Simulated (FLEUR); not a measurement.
# Energy of AlNi against its magnetic moment

AlNi (space group Pm3̄m, No. 221), a = 2.881 Å. The total spin moment was held at a series of values (the cell holds 2 atoms), computed with PBE in FLEUR (12 × 12 × 12 k-points). Energies count from the state without a moment.

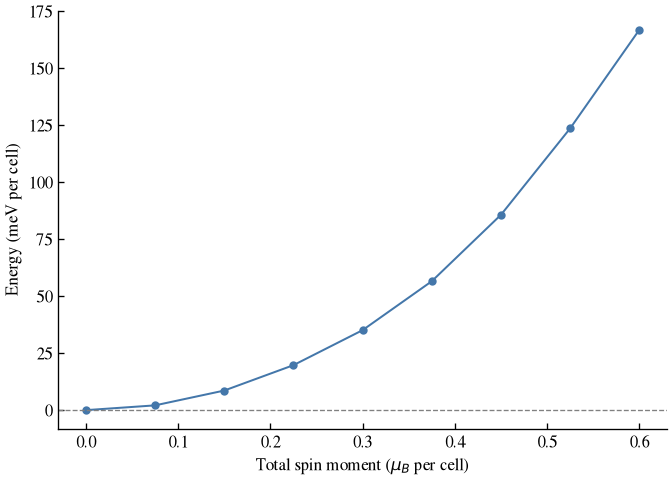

Any uniform moment costs energy: at this level the crystal isn't a ferromagnet. A moment of 0.07 μB per cell costs 2.1 meV. Only uniform moments are compared here; antiferromagnetic orders would need separate runs.

Wall times in the study that this comes from, which may hold more runs than are used here (FLEUR, SCF, AlNi, 2 atoms, k-mesh 12×12×12), all on 4 MPI ranks of AMD EPYC 9R45 (Zen 5), shared host:

| level | runs | wall time |
| --- | --- | --- |
| PBE, LAPW, spin-polarised | 9 | 6.9 to 13 s each |
| PBE, LAPW | 1 | 5.8 s |
